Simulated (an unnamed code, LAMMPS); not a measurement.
**Charge trapping in a frame of amorphous poly(vinylidene fluoride) (as short chains C12F10H16) from 300 K (114 atoms)**

Aim: add and remove one electron in a frame of amorphous poly(vinylidene fluoride) (as short chains C12F10H16) from 300 K (114 atoms), with atoms held and relaxed, and read trapping energy and localisation.

Program: the unnamed code. Level of theory: Kohn-Sham DFT, revPBE+D3(BJ), PAW (set soft_2), plane waves. Results are calculated unless marked as measured.

### Step 1. The starting structure

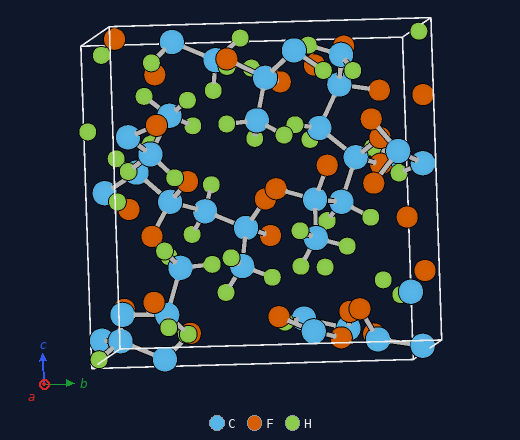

The starting structure, seen slightly off an axis (carbon blue, fluorine orange, hydrogen green). Bonds to atoms that aren't drawn are left out.

The cell holds 114 atoms: 36 C, 30 F and 48 H. Its edges and angles: a = 10.302 Å, b = 10.302 Å, c = 10.302 Å, α = 90.0°, β = 90.0°, γ = 90.0°. 3 poly(vinylidene fluoride) chains of 5 units with methyl end groups placed at random, at 1.6 g/cm³; overlaps pushed apart, then 20 ps at 800 K with MMFF94 bonds, angles, torsions, charges and radii (Halgren, J. Comput. Chem. 17, 490 (1996)) in harmonic and 12-6 forms. Snapshot after 30 ps at 300 K and fixed volume.

Limits known from the start: The network of contacts between molecules at the start is that of the classical potential that made the cell, and needn't be the one that DFT or experiment would give. Only the Γ point is sampled, in a cell whose shortest periodic width is 10 Å.

### Step 2. Single point at the start

A single point comes first, to see the forces before anything moves.

input.yaml reads:

```yaml
crystal:
  lattice:
    - [10.30155, 0.0, 0.0]
    - [0.0, 10.30155, 0.0]
    - [0.0, 0.0, 10.30155]
  atoms:
    - { symbol: C, position: [0.61375, 0.23066, 0.26887] }
    - { symbol: C, position: [0.60712, 0.18548, 0.12444] }
    - { symbol: C, position: [0.54459, 0.05208, 0.13216] }
    - { symbol: F, position: [0.41392, 0.07008, 0.15628] }
    - { symbol: F, position: [0.5998, 0.99159, 0.23986] }
    - { symbol: C, position: [0.56118, 0.98013, 0.00907] }
    - { symbol: C, position: [0.51817, 0.84552, 0.03529] }
    - { symbol: F, position: [0.3879, 0.84459, 0.06052] }
    - { symbol: F, position: [0.58486, 0.78673, 0.12787] }
    - { symbol: C, position: [0.53631, 0.75871, 0.91942] }
    - { symbol: C, position: [0.41867, 0.76097, 0.83448] }
    - { symbol: F, position: [0.38456, 0.88778, 0.81526] }
    - { symbol: F, position: [0.32163, 0.69458, 0.90248] }
    - { symbol: C, position: [0.43038, 0.69337, 0.70068] }
    - { symbol: C, position: [0.48302, 0.79851, 0.60389] }
    - { symbol: F, position: [0.38416, 0.88428, 0.58612] }
    - { symbol: F, position: [0.58354, 0.86713, 0.65689] }
    - { symbol: C, position: [0.51806, 0.74638, 0.4649] }
    - { symbol: C, position: [0.62979, 0.65465, 0.46802] }
    - { symbol: F, position: [0.5789, 0.53926, 0.50752] }
    - { symbol: F, position: [0.71095, 0.68872, 0.5683] }
    - { symbol: C, position: [0.70916, 0.64616, 0.34358] }
    - { symbol: H, position: [0.63628, 0.32812, 0.27544] }
    - { symbol: H, position: [0.69485, 0.17588, 0.31746] }
    - { symbol: H, position: [0.52129, 0.20531, 0.30937] }
    - { symbol: H, position: [0.54513, 0.25439, 0.06634] }
    - { symbol: H, position: [0.70083, 0.18042, 0.07906] }
    - { symbol: H, position: [0.66375, 0.99163, 0.9785] }
    - { symbol: H, position: [0.49494, 0.0178, 0.94096] }
    - { symbol: H, position: [0.54478, 0.65711, 0.9518] }
    - { symbol: H, position: [0.62587, 0.78563, 0.86454] }
    - { symbol: H, position: [0.33265, 0.67184, 0.6716] }
    - { symbol: H, position: [0.48826, 0.61276, 0.70955] }
    - { symbol: H, position: [0.55928, 0.83225, 0.41214] }
    - { symbol: H, position: [0.4328, 0.70835, 0.41303] }
    - { symbol: H, position: [0.73252, 0.74051, 0.31455] }
    - { symbol: H, position: [0.80177, 0.58924, 0.36239] }
    - { symbol: H, position: [0.66487, 0.60063, 0.26002] }
    - { symbol: C, position: [0.61909, 0.21205, 0.74081] }
    - { symbol: C, position: [0.6707, 0.1443, 0.61959] }
    - { symbol: C, position: [0.78832, 0.06581, 0.66784] }
    - { symbol: F, position: [0.88366, 0.14684, 0.69684] }
    - { symbol: F, position: [0.75806, 0.98903, 0.77611] }
    - { symbol: C, position: [0.82395, 0.97563, 0.55958] }
    - { symbol: C, position: [0.93712, 0.89013, 0.59283] }
    - { symbol: F, position: [0.96194, 0.80873, 0.49406] }
    - { symbol: F, position: [0.90857, 0.81238, 0.69649] }
    - { symbol: C, position: [0.05991, 0.95708, 0.63634] }
    - { symbol: C, position: [0.11423, 0.04851, 0.53573] }
    - { symbol: F, position: [0.16993, 0.98058, 0.43206] }
    - { symbol: F, position: [0.01901, 0.13062, 0.48859] }
    - { symbol: C, position: [0.21538, 0.14033, 0.59085] }
    - { symbol: C, position: [0.26809, 0.23682, 0.49432] }
    - { symbol: F, position: [0.38045, 0.28277, 0.54896] }
    - { symbol: F, position: [0.30061, 0.17402, 0.38668] }
    - { symbol: C, position: [0.17793, 0.35282, 0.46711] }
    - { symbol: C, position: [0.24394, 0.47214, 0.40829] }
    - { symbol: F, position: [0.32311, 0.52823, 0.49161] }
    - { symbol: F, position: [0.14569, 0.55622, 0.38827] }
    - { symbol: C, position: [0.31708, 0.44964, 0.28608] }
    - { symbol: H, position: [0.58235, 0.13846, 0.80513] }
    - { symbol: H, position: [0.69677, 0.26236, 0.78252] }
    - { symbol: H, position: [0.55051, 0.28974, 0.71148] }
    - { symbol: H, position: [0.69978, 0.21448, 0.54326] }
    - { symbol: H, position: [0.59969, 0.07996, 0.57263] }
    - { symbol: H, position: [0.74595, 0.9079, 0.53573] }
    - { symbol: H, position: [0.83851, 0.02156, 0.4655] }
    - { symbol: H, position: [0.13668, 0.88373, 0.65277] }
    - { symbol: H, position: [0.0391, 0.00885, 0.73144] }
    - { symbol: H, position: [0.18499, 0.1893, 0.67898] }
    - { symbol: H, position: [0.29336, 0.07138, 0.63081] }
    - { symbol: H, position: [0.1293, 0.37916, 0.55193] }
    - { symbol: H, position: [0.10298, 0.31668, 0.40092] }
    - { symbol: H, position: [0.26579, 0.40127, 0.20873] }
    - { symbol: H, position: [0.34732, 0.53937, 0.24704] }
    - { symbol: H, position: [0.41077, 0.40757, 0.30732] }
    - { symbol: C, position: [0.29267, 0.3908, 0.92793] }
    - { symbol: C, position: [0.28789, 0.25696, 0.98819] }
    [... 30 atom lines left out ...]
    - { symbol: H, position: [0.9799, 0.64729, 0.23707] }
    - { symbol: H, position: [0.05068, 0.52272, 0.91445] }
    - { symbol: H, position: [0.97727, 0.66259, 0.84686] }
    - { symbol: H, position: [0.80304, 0.45786, 0.65234] }
    - { symbol: H, position: [0.95338, 0.53573, 0.65141] }
    - { symbol: H, position: [0.94102, 0.35998, 0.6915] }
kpoints:
  mp_grid: { grid: [1, 1, 1] }
hamiltonian:
  xc: revpbe
  dispersion: d3bj
scf:
  occupations: { method: gaussian, width: 0.05 }
output:
  forces: true
```

The run is started by

```sh
> dft run input.yaml --threads 4 --pin off --max-ram 8192MiB --backend cpu --events-out ev --progress --plain --runs-dir out
```

Numbers of over 12 decimals in the logs are rounded to 6 here.

The log of the run:

```text
Engine: dft, x86_64-unknown-linux-gnu
Pseudopotentials: kind: paw
Pseudopotential: C, paw, valence charge 4, recommended cutoff 420 eV (normal), C.paw
Pseudopotential: F, paw, valence charge 7, recommended cutoff 420 eV (normal), F.paw
Pseudopotential: H, paw, valence charge 1, recommended cutoff 420 eV (normal), H.paw
Functional definition: revPBE
  parameter kappa = 1.245
  parameter beta = 0.066725
  exchange = pbe_x(kappa = kappa, mu = beta*pi^2/3)
  correlation = pbe_c(beta = beta)
Crystal: 114 atoms, lattice volume = 1093.220 Å³
Basis set: ecut = 420 eV, 21367 PW (Γ), exchange–correlation on 144×144×144 points (8 copies of the dense FFT grid, shifted against one another)
Bands: 315, of which v1, the nominal top of the filled ones, is band 201 counted from 1 (200 counted from 0)
Symmetry: 1 space group operations
Space group: P1 (ITA 1), of the structure as read, at distance tolerance 1.0e-4 Å
k-points: 1
Non-local potential: C, projectors of the file, l = 0: 2, l = 1: 2, l = 2: 1
Non-local potential: F, projectors of the file, l = 0: 2, l = 1: 2, l = 2: 1
Non-local potential: H, projectors of the file, l = 0: 2, l = 1: 1
PAW form: soft (Blöchl's): semilocal exchange-correlation on the pseudo side does not see the compensation charge
PAW frozen core: C, regenerated for the run's functional, and the local potential with it (the file was generated under x = pbe(κ = 0.804, μ = 0.219515), c = pbe(β = 0.066725))
PAW frozen core: F, regenerated for the run's functional, and the local potential with it (the file was generated under x = pbe(κ = 0.804, μ = 0.219515), c = pbe(β = 0.066725))
PAW one-centre angular grid: C, 110 points (default); XC on 64 Gauss nodes
PAW one-centre angular grid: F, 110 points (default); XC on 64 Gauss nodes
PAW one-centre angular grid: H, 110 points (default); XC on 64 Gauss nodes
Initial density: superposition of atomic densities (neutral atoms: chi_scale 0, normalization atom), corrected by the library's trained network
Initial wavefunctions: pseudopotential atomic-orbital guess
Functional: x = revpbe(κ = 1.245, μ = 0.219515), c = pbe(β = 0.066725)
SCF iter   1: F=—  HF=-34132.870944 eV  |F-HF|=—  |Δ(HF+E_count)|=         —  Δρ=6.74e-3  dr2=4.37e-1  ethr=1.77e-3  ⟨swp⟩=6.0  Hψ=1384  notcnv=0  defer=14
preconditioner: auto → Resta (q_TF=auto, 2.309 Å⁻¹)  ε∞=2.4  [insulator: Δε(μ)=6.314 eV  Ē_g=18.751 eV  σ=0.050 eV  W_gap=1.00  n_scr=250 (ndim 8)  ℏωp=22.5 eV  f_vac=0.250  D(μ)=0.00/eV (n_scr^D=0)  ε∞_Penn≈2.4]
SCF iter   2: F=—  HF=-34132.814057 eV  |F-HF|=—  |Δ(HF+E_count)|=   5.69e-2  Δρ=3.04e-3  dr2=6.89e-2  ethr=1.09e-4  ⟨swp⟩=3.0  Hψ=573  notcnv=0  defer=105
SCF iter   3: F=—  HF=-34132.817747 eV  |F-HF|=—  |Δ(HF+E_count)|=   3.69e-3  Δρ=1.27e-3  dr2=1.87e-2  ethr=1.71e-5  ⟨swp⟩=2.0  Hψ=355  notcnv=0  defer=23
automatic band count: iteration 3 solves 233 bands in place of 315: the levels show a gap, and the empty bands left out lie too high to hold charge; the band table lists the bands solved (type scf.n_extra_bands for more)
SCF iter   4: F=—  HF=-34132.820284 eV  |F-HF|=—  |Δ(HF+E_count)|=   2.54e-3  Δρ=3.54e-4  dr2=1.26e-3  ethr=4.66e-6  ⟨swp⟩=2.0  Hψ=372  notcnv=0  defer=23
SCF iter   5: F=—  HF=-34132.820442 eV  |F-HF|=—  |Δ(HF+E_count)|=   1.58e-4  Δρ=1.31e-4  dr2=1.72e-4  ethr=3.14e-7  ⟨swp⟩=2.0  Hψ=400  notcnv=0  defer=23
SCF iter   6: F=—  HF=-34132.820464 eV  |F-HF|=—  |Δ(HF+E_count)|=   2.16e-5  Δρ=6.07e-5  dr2=2.67e-5  ethr=4.27e-8  ⟨swp⟩=2.0  Hψ=411  notcnv=0  defer=23
SCF iter   7: F=—  HF=-34132.822202 eV  |F-HF|=—  |Δ(HF+E_count)|=   1.74e-3  Δρ=1.91e-5  dr2=2.74e-6  ethr=6.64e-9  ⟨swp⟩=2.0  Hψ=434  notcnv=0  defer=23
SCF iter   8: F=—  HF=-34132.822202 eV  |F-HF|=—  |Δ(HF+E_count)|=   1.33e-7  Δρ=5.33e-6  dr2=2.90e-7  ethr=6.82e-10  ⟨swp⟩=2.0  Hψ=411  notcnv=0  defer=23
SCF iter   9: F=-34132.822202 eV  HF=-34132.822202 eV  |F-HF|=7.17e-9  |Δ(HF+E_count)|=   3.36e-8  Δρ=1.97e-6  dr2=3.35e-8  ethr=2.49e-11  ⟨swp⟩=4.0  Hψ=792  notcnv=0
SCF 1 converged in 9 iterations: F = -34132.822202 eV  dr2 = 3.35e-8
  greatest PAW one-centre occupation: 0.937 electrons in one spin orbital (limit 2), on the F atom at site 7 (counted from 0), in its partial waves of l = 0
SCF converged after 9 iterations
Free energy (F): -34132.822202 eV
Harris-Foulkes:  -34132.822202 eV  (|F-HF|=7.17e-9)
Internal energy: -34132.822202 eV  (E = F + TS)
E sigma→0 (E₀):  -34132.822202 eV
Fermi energy:    2.780548 eV
--- Per-component energies (eV) ---
  E_band       = -3394.257450
  E_kinetic    = 10198.293982
  E_local      = -39948.812718  (includes V_loc(G=0)·N_el)
  E_nonlocal   = 3220.703034
  E_hartree    = 15578.982961
  E_xc         = -4581.389707
  E_vxc        = -5784.571845  (∫ρ·V_xc dr)
  E_paw        = -9683.439631  (= ΣΔE_a)
  E_vpaw       = -2237.836885  (= ΣTr[D̂ρ^β])
  E_aug_tail   = -0.005043  (compensation charges beyond the density's cutoff)
  E_ewald      = -8904.060171
  E_disp       = -12.175084  (pairwise vdW)
  E_core_change = -0.919825  (= ΣΔE_core)
  E_smearing   = -0.000000  (= −TS)
  E_closure    = 0.000000  (closes the sum)
  Σ components = -34132.822202   (vs F -34132.822202, Δ=0.00e0)
--- Forces (eV/Å), atoms counted from 1 ---
  atom   1  C      1.25583507    -2.12591994    -1.01017405
  atom   2  C     -0.93670194     1.15429328     1.10065449
  atom   3  C      0.62653784     2.42935704    -0.22356652
  atom   4  F     -0.07314405    -0.34324261     0.73279793
  atom   5  F     -0.35451673    -0.49441464    -0.15824048
  atom   6  C      1.24067048    -0.42792986     1.57882454
  atom   7  C     -0.08240230    -1.21515897    -3.14707714
  atom   8  F      0.03835852     0.39336669     1.58352937
  atom   9  F      0.61568722    -0.73166744     2.37972203
  atom  10  C      0.90808519    -0.92193397    -1.21859653
  atom  11  C      0.42818946    -1.33466433    -0.59224553
  atom  12  F     -1.24194693     0.61228582     0.40212952
  atom  13  F     -0.40616912     0.11993092    -0.70347473
  atom  14  C     -0.59053662     3.76514724     0.48444387
[...]
atom 113  H      0.02845277    -0.45855795     0.43311237
  atom 114  H      0.11130379     0.62155381     0.23167127
  max |Σ_I F_I| component: 1.98e-4 eV/Å
```

It took 6.4 s on 4 threads of Intel Xeon Platinum 8259CL at 2.50GHz (Skylake/Cascade Lake), shared host; peak memory 1.3 GiB; 23 s of CPU time.

In the SCF lines HF is the Harris–Foulkes energy and dr2 the Hartree energy of the density residual, in eV; the loop may stop once dr2 is under the threshold and the program's other checks hold. Hψ counts applications of the Hamiltonian.

The r.m.s. force at the start is 1.0 eV/Å.

### Step 3. Relaxation

The atoms are relaxed in the fixed cell, aiming at the force tolerance of the input.

input.yaml reads:

```yaml
crystal:
  lattice:
    - [10.30155, 0.0, 0.0]
    - [0.0, 10.30155, 0.0]
    - [0.0, 0.0, 10.30155]
  atoms:
    [... the 114 atom lines of step 2 ...]
kpoints:
  mp_grid: { grid: [1, 1, 1] }
hamiltonian:
  xc: revpbe
  dispersion: d3bj
scf:
  occupations: { method: gaussian, width: 0.05 }
output:
  forces: true
relax:
  f_tol: 0.05
  max_steps: 120
```

The log of the run:

```text
[...]
Crystal: 114 atoms, lattice volume = 1093.220 Å³
Basis set: ecut = 420 eV, 21367 PW (Γ), exchange–correlation on 144×144×144 points (8 copies of the dense FFT grid, shifted against one another)
Bands: 315, of which v1, the nominal top of the filled ones, is band 201 counted from 1 (200 counted from 0)
Symmetry: 1 space group operations
[...]
k-points: 1
[...]
SCF iter   1: F=—  HF=-34132.870944 eV  |F-HF|=—  |Δ(HF+E_count)|=         —  Δρ=6.74e-3  dr2=4.37e-1  ethr=1.77e-3  ⟨swp⟩=6.0  Hψ=1384  notcnv=0  defer=14
[...]
SCF iter   5: F=—  HF=-34132.822181 eV  |F-HF|=—  |Δ(HF+E_count)|=   1.37e-4  Δρ=1.29e-4  dr2=1.68e-4  ethr=3.14e-7  ⟨swp⟩=2.0  Hψ=400  notcnv=0  defer=105
SCF iter   6: F=-34132.822188 eV  HF=-34132.822210 eV  |F-HF|=2.16e-5  |Δ(HF+E_count)|=   2.82e-5  Δρ=6.25e-5  dr2=2.83e-5  ethr=1.55e-8  ⟨swp⟩=2.0  Hψ=908  notcnv=0
SCF 1 converged in 6 iterations: F = -34132.822188 eV  dr2 = 2.83e-5
[...]
relax step   1: F+E_penalty+E_count = -34132.82218796 eV  Δ(F+E_penalty+E_count) = +0.000e0 eV  max|allowed force component| = 3.766e0 eV/Å  Δτ_max = 0.0000 Å  (6 SCF iters, dr2 threshold 6.25e-5 eV, accepted)
[...]
relax step   2: F+E_penalty+E_count = -34137.52745812 eV  Δ(F+E_penalty+E_count) = -4.705e0 eV  max|allowed force component| = 1.494e0 eV/Å  Δτ_max = 0.1948 Å  (6 SCF iters, dr2 threshold 1.00e-4 eV, accepted)
[...]
relax step   3: F+E_penalty+E_count = -34138.63830979 eV  Δ(F+E_penalty+E_count) = -1.111e0 eV  max|allowed force component| = 4.828e-1 eV/Å  Δτ_max = 0.1947 Å  (6 SCF iters, dr2 threshold 1.00e-4 eV, accepted)
relax step   4: F+E_penalty+E_count = -34138.93489620 eV  Δ(F+E_penalty+E_count) = -2.966e-1 eV  max|allowed force component| = 1.983e-1 eV/Å  Δτ_max = 0.1941 Å  (6 SCF iters, dr2 threshold 2.44e-5 eV, accepted)
relax step   5: F+E_penalty+E_count = -34139.13194548 eV  Δ(F+E_penalty+E_count) = -1.970e-1 eV  max|allowed force component| = 1.138e-1 eV/Å  Δτ_max = 0.2000 Å  (8 SCF iters, dr2 threshold 4.11e-6 eV, accepted)
relax step   6: F+E_penalty+E_count = -34139.26297810 eV  Δ(F+E_penalty+E_count) = -1.310e-1 eV  max|allowed force component| = 2.884e-1 eV/Å  Δτ_max = 0.1933 Å  (9 SCF iters, accepted)
relax step   7: F+E_penalty+E_count = -34139.32972152 eV  Δ(F+E_penalty+E_count) = -6.674e-2 eV  max|allowed force component| = 3.041e-1 eV/Å  Δτ_max = 0.1952 Å  (6 SCF iters, dr2 threshold 2.74e-5 eV, accepted)
relax step   8: F+E_penalty+E_count = -34139.37936185 eV  Δ(F+E_penalty+E_count) = -4.964e-2 eV  max|allowed force component| = 1.811e-1 eV/Å  Δτ_max = 0.1951 Å  (6 SCF iters, dr2 threshold 9.25e-5 eV, accepted)
relax step   9: F+E_penalty+E_count = -34139.40867719 eV  Δ(F+E_penalty+E_count) = -2.932e-2 eV  max|allowed force component| = 1.237e-1 eV/Å  Δτ_max = 0.1956 Å  (7 SCF iters, dr2 threshold 1.16e-5 eV, accepted)
relax step  10: F+E_penalty+E_count = -34139.42059168 eV  Δ(F+E_penalty+E_count) = -1.191e-2 eV  max|allowed force component| = 7.611e-2 eV/Å  Δτ_max = 0.0772 Å  (6 SCF iters, dr2 threshold 5.43e-6 eV, accepted)
relax step  11: F+E_penalty+E_count = -34139.42862474 eV  Δ(F+E_penalty+E_count) = -8.033e-3 eV  max|allowed force component| = 4.197e-2 eV/Å  Δτ_max = 0.0989 Å  (9 SCF iters, accepted)
relax step  12: F+E_penalty+E_count = -34139.43399704 eV  Δ(F+E_penalty+E_count) = -5.372e-3 eV  max|allowed force component| = 4.845e-2 eV/Å  Δτ_max = 0.1038 Å  (9 SCF iters, accepted)
relax step  13: F+E_penalty+E_count = -34139.43915359 eV  Δ(F+E_penalty+E_count) = -5.157e-3 eV  max|allowed force component| = 5.968e-2 eV/Å  Δτ_max = 0.1068 Å  (9 SCF iters, accepted)
relax step  14: F+E_penalty+E_count = -34139.44460229 eV  Δ(F+E_penalty+E_count) = -5.449e-3 eV  max|allowed force component| = 8.983e-2 eV/Å  Δτ_max = 0.1077 Å  (7 SCF iters, dr2 threshold 3.56e-6 eV, accepted)
relax step  15: F+E_penalty+E_count = -34139.45141932 eV  Δ(F+E_penalty+E_count) = -6.817e-3 eV  max|allowed force component| = 1.370e-1 eV/Å  Δτ_max = 0.1235 Å  (7 SCF iters, dr2 threshold 8.07e-6 eV, accepted)
relax step  16: F+E_penalty+E_count = -34139.46067856 eV  Δ(F+E_penalty+E_count) = -9.259e-3 eV  max|allowed force component| = 1.397e-1 eV/Å  Δτ_max = 0.0924 Å  (6 SCF iters, dr2 threshold 1.88e-5 eV, accepted)
relax step  17: F+E_penalty+E_count = -34139.47037782 eV  Δ(F+E_penalty+E_count) = -9.699e-3 eV  max|allowed force component| = 1.931e-1 eV/Å  Δτ_max = 0.1785 Å  (6 SCF iters, dr2 threshold 1.95e-5 eV, accepted)
relax step  18: F+E_penalty+E_count = -34139.47945016 eV  Δ(F+E_penalty+E_count) = -9.072e-3 eV  max|allowed force component| = 1.466e-1 eV/Å  Δτ_max = 0.0449 Å  (5 SCF iters, dr2 threshold 3.73e-5 eV, accepted)
relax step  19: F+E_penalty+E_count = -34139.49147061 eV  Δ(F+E_penalty+E_count) = -1.202e-2 eV  max|allowed force component| = 3.507e-2 eV/Å  Δτ_max = 0.0582 Å  (6 SCF iters, dr2 threshold 1.24e-5 eV, accepted)
[...]
relax step  20: F+E_penalty+E_count = -34139.49147121 eV  Δ(F+E_penalty+E_count) = -5.958e-7 eV  max|allowed force component| = 3.502e-2 eV/Å  Δτ_max = 0.0000 Å  (4 SCF iters, accepted)
SCF converged after 4 iterations
Free energy (F): -34139.491471 eV
[...]
Internal energy: -34139.491471 eV  (E = F + TS)
E sigma→0 (E₀):  -34139.491471 eV
Fermi energy:    2.536296 eV
[...]
Σ components = -34139.491471   (vs F -34139.491471, Δ=0.00e0)
--- Forces (eV/Å), atoms counted from 1 ---
  atom   1  C      0.00151907     0.00132573     0.00134595
  atom   2  C      0.00069757    -0.01342676     0.01118186
  atom   3  C      0.01251074    -0.00910897     0.00820142
  atom   4  F     -0.01250906    -0.00243297     0.01455784
[...]
atom 114  H     -0.00107105     0.00049457     0.00411464
  max |Σ_I F_I| component: 9.85e-5 eV/Å
--- Relaxed structure (20 steps of the walk, 20 accepted, 0 SCFs on fresh bases) ---
  F+E_penalty+E_count = -34139.49147121 eV   max|allowed force component| = 3.502e-2 eV/Å
  atoms:
    - { symbol: C, position: [0.669593, 0.250991, 0.239617] }
    - { symbol: C, position: [0.648555, 0.157748, 0.126380] }
    - { symbol: C, position: [0.589638, 0.027382, 0.163508] }
    - { symbol: F, position: [0.472644, 0.045625, 0.228042] }
[...]
- { symbol: H, position: [1.013890, 0.400448, 0.718267] }
```

Run time: 1.8 min. Hardware: 4 threads; peak memory 1.3 GiB; 6.6 min of CPU time.

The relaxation converged after 20 steps, 6.67 eV below its start, with a largest force component of 0.035 eV/Å.

[end of part 1 of 4]

[Logs are printed without paths, hosts, clocks, repeated set-up lines and the standing remarks that a program may print on its own settings, such as how far it seeks lower states.]

[Hosts, paths, dates, database ids (printed as entryN), source tags and the programs' standing remarks are cut or masked in the printed files.]

[The MMFF94 radii named for the starting cell were scaled by 0.96; in molecules described by MMFF94, hydrogen bound to N, O or S took a small fixed 12-6 site in their place.]
